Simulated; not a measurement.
# LaIn₃: a superstructure and its bands

LaIn₃ in the cubic space group Pm3̄m, a = 4.774 Å. The primitive cell is four times as large as that of a simpler lattice with one atom a cell, if the elements that take turns on its sites are counted as one. Each dot is a state; its area is the share of a small-cell state that it holds at that k. Calculated with the LDA+U functional (a plane-wave cutoff of 420 eV and 8 × 8 × 8 k-points). Zero is the Fermi level. Labels are those of the small cell's zone, taken as ideal.

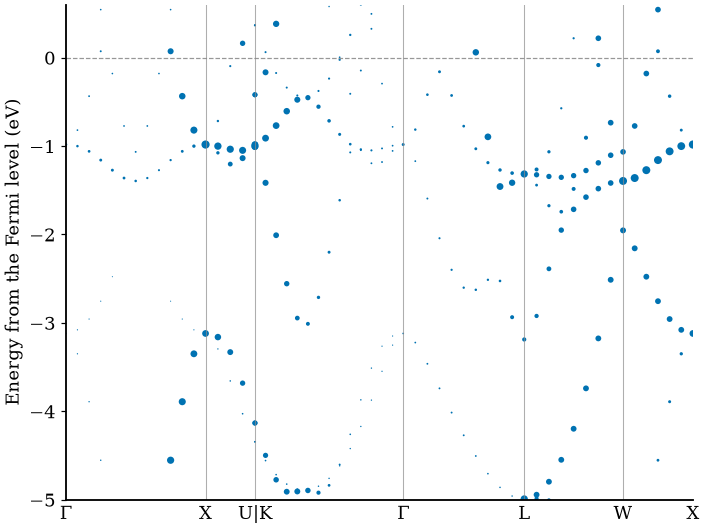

Levels that hold at least 0.8 of a state, those at one energy counted together, carry 13 % of the filled weight down to −5.0 eV, fragments under one half 55 %. So most of the filled weight in this range is shared among several levels. Deeper bands aren't counted, and may be mixed less or more.

The run has no spin–orbit coupling, which matters for In.

The run (SCF, states at listed k-points, bands and DOS, LDA+U, LaIn3, 4 atoms, k-mesh 8×8×8, cutoff 420 eV, dense mesh 10×10×10) took 6.4 s on 4 threads of Intel Xeon Platinum 8488C (Sapphire Rapids), shared host.
